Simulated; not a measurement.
# EuCoGe3: which magnetic order is lowest, part 2 of 2

A self-consistent run ends on one state, which hangs on the start. Several orders of EuCoGe3 are therefore started and their energies compared.

Plane-wave spin-polarised DFT; first run at PBEsol with U = 6 eV on Eu f; each input names its own settings.

So far, largest site moment (μB): step 2 (start 1: ferro ++) 6.85; step 3 (start moments [7.0, -2.0, 0.0, 0.0, 0.0] μB, initial order …) 6.85.

In doubt: couplings from runs with rigid moments are approximate, which bears on exchange couplings and what follows from them.

## Step 5: Order 4, typed as antiferro q=(0,1/2,0) +−+−

Level of this step: PBEsol with U = 6 eV on Eu f; plane-wave spin-polarised DFT, collinear, default PAW files, self-consistent single point.

The cell is doubled to 10 atoms to hold this order.

The input, input.yaml:

```yaml
crystal:
  lattice:
    - [-2.1443181821, 2.1443181821, 4.9292683347]
    - [4.2886363642, -4.2886363642, 9.8585366694]
    - [2.1443181821, 2.1443181821, -4.9292683347]
  atoms:
    - { symbol: Eu, position: [0.99712673, 0.498563365, 0.0], spin: 7.0 }
    - { symbol: Eu, position: [0.99712673, 0.998563365, 0.0], spin: -7.0 }
    - { symbol: Co, position: [0.65732027, 0.328660135, 0.0], spin: 2.0 }
    - { symbol: Co, position: [0.65732027, 0.828660135, 0.0], spin: -2.0 }
    - { symbol: Ge, position: [0.42741127, 0.213705635, 0.0] }
    - { symbol: Ge, position: [0.42741127, 0.713705635, 0.0] }
    - { symbol: Ge, position: [0.75062285, 0.125311425, 0.5] }
    - { symbol: Ge, position: [0.75062285, 0.625311425, 0.5] }
    - { symbol: Ge, position: [0.25062285, 0.375311425, 0.5] }
    - { symbol: Ge, position: [0.25062285, 0.875311425, 0.5] }
magnetization:
  spin_polarized: true
kpoints:
  mp_grid: { grid: [14, 7, 14] }
hamiltonian:
  xc: pbesol
  hubbard:
    sites: [{ species: Eu, l: f, u_eff: 6.0 }]
    projectors: ortho-atomic
scf:
  occupations: { method: fermi_dirac, width: 0.1 }
  lower_state_search: "off"
checkpoint:
  write: ground.run
  compress: false
  write_wavefunctions: false
  write_every: 100000
```

Run with:

```console
dft run input.yaml --threads 4 --pin off --max-ram 8192MiB --backend cpu --events-out ev --progress --plain --runs-dir out
```

Numbers of over 12 decimals in the logs are rounded to 6 here.

Log:

```text
Engine: dft, aarch64-unknown-linux-gnu
Pseudopotentials: kind: paw
Pseudopotential: Eu, paw, valence charge 17, recommended cutoff 420 eV (normal), Eu.paw
Pseudopotential: Co, paw, valence charge 17, recommended cutoff 420 eV (normal), Co.paw
Pseudopotential: Ge, paw, valence charge 14, recommended cutoff 420 eV (normal), Ge.paw
Functional definition: PBEsol
  exchange = pbesol_x
  correlation = pbesol_c
Crystal: 10 atoms, lattice volume = 181.322 Å³
Basis set: ecut = 420 eV, 3533 PW (Γ)
[...]
SCF iter  10: F=—  HF=-53040.510156 eV  |F-HF|=—  |Δ(HF+E_count)|=   2.19e-2  Δρ=1.26e-2 (↑1.26e-2 ↓1.26e-2)  dr2=4.40e-3  dr2_m=2.61e-1  M=0.000 μB ∫|m|=14.849 μB  β_m=0.65  ethr=1.32e-5  ⟨swp⟩=4.1  Hψ=73850  notcnv=0  defer=498
SCF iter  11: F=—  HF=-53040.779978 eV  |F-HF|=—  |Δ(HF+E_count)|=   2.70e-1  Δρ=2.61e-2 (↑2.61e-2 ↓2.61e-2)  dr2=3.61e0  dr2_m=7.06e-2  M=0.000 μB ∫|m|=14.458 μB  β_m=0.32  ethr=2.89e-6  ⟨swp⟩=5.6  Hψ=119935  notcnv=0  defer=79  recentre
SCF iter  12: F=—  HF=-53040.548232 eV  |F-HF|=—  |Δ(HF+E_count)|=   2.32e-1  Δρ=5.55e-3 (↑5.55e-3 ↓5.55e-3)  dr2=5.86e-3  dr2_m=4.90e-2  M=0.000 μB ∫|m|=14.571 μB  β_m=0.72  ethr=2.89e-6  ⟨swp⟩=5.1  Hψ=113086  notcnv=0  defer=2
```

Wall time 8.3 min (4 threads of Arm Neoverse V1, shared host); peak memory 7.2 GiB.

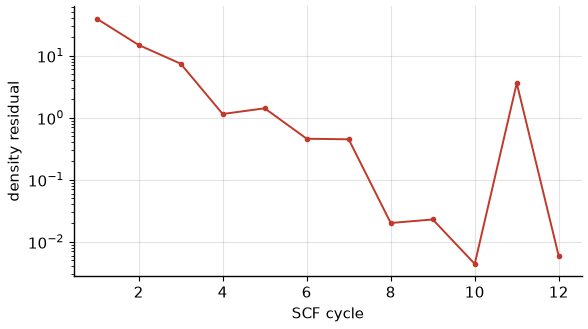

Residual by cycle in this run.

The run was cut off at its time limit.

After 12 cycles the residual stands at 0.0059.

## Step 6: Run 5 (antiferro q=(1/2,1/2,1/2) +−−+)

The density is converged from the given moments; the state reached depends on that start.

The cell is doubled to 10 atoms to hold this order.

input.yaml, the sections that differ from step 5:

```yaml
crystal:
  lattice:
    - [-4.2886363642, 4.2886363642, 9.8585366694]
    - [0.0, 0.0, 9.8585366694]
    - [0.0, 4.2886363642, 0.0]
  atoms:
    - { symbol: Eu, position: [0.0, 0.99712673, 0.0], spin: 7.0 }
    - { symbol: Eu, position: [0.5, 0.99712673, 0.0], spin: -7.0 }
    - { symbol: Co, position: [0.0, 0.65732027, 0.0], spin: -2.0 }
    - { symbol: Co, position: [0.5, 0.65732027, 0.0], spin: 2.0 }
    - { symbol: Ge, position: [0.0, 0.42741127, 0.0] }
    - { symbol: Ge, position: [0.5, 0.42741127, 0.0] }
    - { symbol: Ge, position: [0.0, 0.25062285, 0.5] }
    - { symbol: Ge, position: [0.5, 0.25062285, 0.5] }
    - { symbol: Ge, position: [0.5, 0.75062285, 0.5] }
    - { symbol: Ge, position: [0.0, 0.75062285, 0.5] }
kpoints:
  mp_grid: { grid: [7, 14, 14] }
# magnetization, hamiltonian, scf, checkpoint: as in step 5
```

Log:

```text
[...]
Free energy (F): -53040.558327 eV
[...]
Internal energy: -53040.421881 eV  (E = F + TS)
E sigma→0 (E₀):  -53040.490104 eV
Entropy (-TS):   -0.136446 eV (-13.645 meV/atom)
Fermi energy:    13.111013 eV
[...]
Occupation matrices written to <dir>
[key lines of the parts left out:]
SCF converged after 20 iterations
Magnetization: 0.0000 μB (76.0000 up, 76.0000 down)
```

Wall time 3.6 min (4 threads); peak memory 3.7 GiB.

The run ends antiferromagnetic, with moments up to 6.86 μB; some typed moments fell under 0.15 μB, 0.311 meV an atom below the first run in free energy.

## Step 7: Energies of the orders

Lowest of the starts tried; no proof of the ground state; magnetic atoms are those with over 0.25 μB in the lowest state with moments; «order kept» is no where a typed moment turned over or fell under 0.15 μB. Ranking, by row:

```csv
typed order,final state,order kept,energy over the lowest (meV an atom),energy (meV a magnetic atom),largest moment (μB),net moment (μB a cell),atoms
"antiferro q=(1/2,1/2,1/2) +--+",antiferromagnetic,no,0,0,6.856,0,10
ferri +-,ferromagnetic,no,0.311,1.554,6.853,6.934,5
ferro ++,ferromagnetic,no,0.311,1.554,6.853,6.934,5
```

## Step 8: Results

| Property | Result |
| --- | --- |
| lowest state found | antiferromagnetic (typed antiferro q=(1/2,1/2,1/2) +−−+) |
| largest site moment in that state | 6.86 μB |
| net moment a cell in that state | 0 μB |
| next state | ferromagnetic, 1.55 meV a magnetic atom higher |

**Reading.** Of the runs that finished, the antiferromagnetic state from the start «antiferro q=(1/2,1/2,1/2) +−−+» lies lowest, with moments up to 6.86 μB, 1.6 meV a magnetic atom below the next, a ferromagnetic state. The two lowest states lie so close that the mesh, the functional or spin–orbit coupling could swap them. A coupling run on the lowest state with moments reads a negative rotation (-3.3 meV a cell at q = (0.43, 0.00, 0.00) of its cell, a point of a coarse mesh), so another order, collinear or not, may lie lower; for orders in the ranking the self-consistent energies outweigh this reading. Not in the ranking, since the run did not finish: «antiferro q=(0,1/2,0) +−−+» and «antiferro q=(0,1/2,0) +−+−».

Caveats: Only free energies at a smearing of 0.1 eV are compared; with states at the Fermi level the differences shift at zero width. Only 2 distinct end states were reached, which is no proof of the ground state: further patterns and wavevectors are not in the ranking. The cell is a computed entry of a database, at its computed volume; whether it is the phase that this substance takes at low temperature was not checked, so the results belong to this structure alone. The program's own search for lower states was off in the run that this rests on. The 4f shell is half filled, so it carries no orbital moment to first order.

[Logs and program files are shortened in this print: banners, set-up blocks, solver, clock and traceback lines can be left out without a mark of their own.]

[Logs are printed without paths, hosts, clocks, repeated set-up lines and the standing remarks that a program may print on its own settings, such as how far it seeks lower states.]

[Hosts, paths, dates, database ids (printed as entryN), source tags and the programs' standing remarks are cut or masked in the printed files.]

[Where a cell is said to come from a database of computed structures, the database is the Materials Project.]
